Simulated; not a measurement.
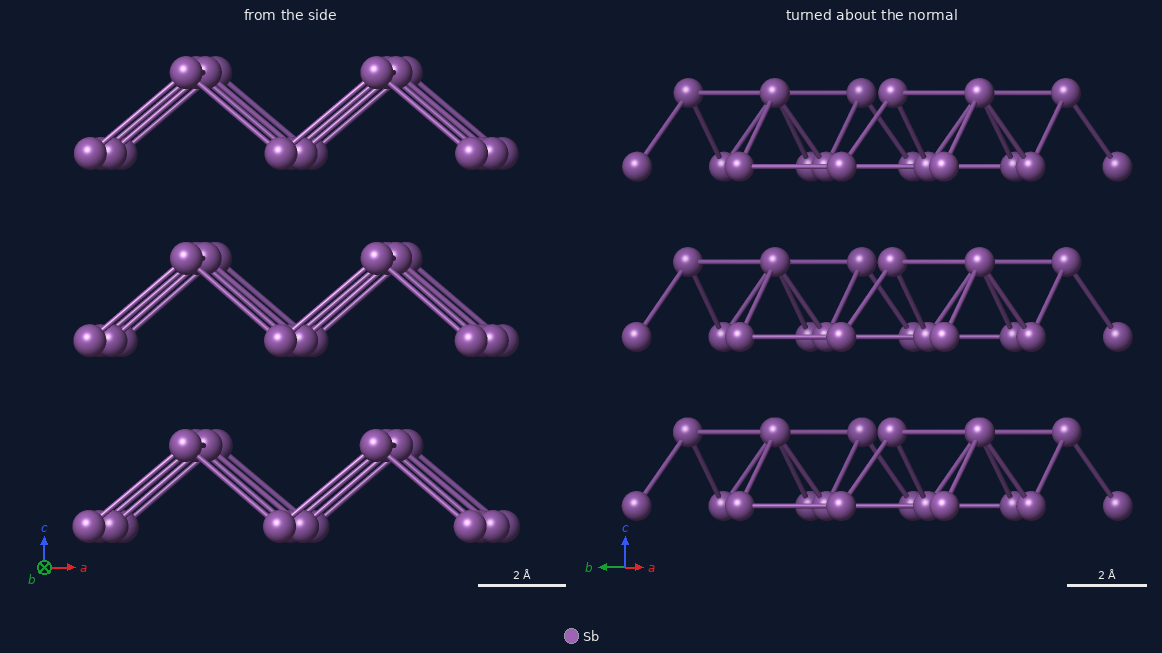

A ball-and-stick picture of a periodic slab, seen from the side and turned about the normal. The surface normal points up in side views; the vacuum is left out. 2×2 cells are drawn in the plane, with atoms at the edges repeated.

The cell holds 12 Sb. The slab was cut from bulk Sb (R-3m).

What is its extent along the surface normal?

About 11 Å from the lowest to the highest atom.

Count the planes and say what each contains, starting at the top.

Six planes: Sb / Sb / Sb / Sb / Sb / Sb.

Index the surface.

(1 1 0).

The structure was taken from a structure based on an entry of the Materials Project, from which, or from its relaxed cell, a slab was cut. The atoms were relaxed in a fixed cell with DFT LDA, scalar-relativistic, plane waves, PAW.

Timing: the LDA relaxation behind this (12 atoms in its input) took 9.2 min (wall time) on 4 threads of Arm Neoverse V2, with a peak memory of 2.5 GiB. The host was shared, and the program was a development build.
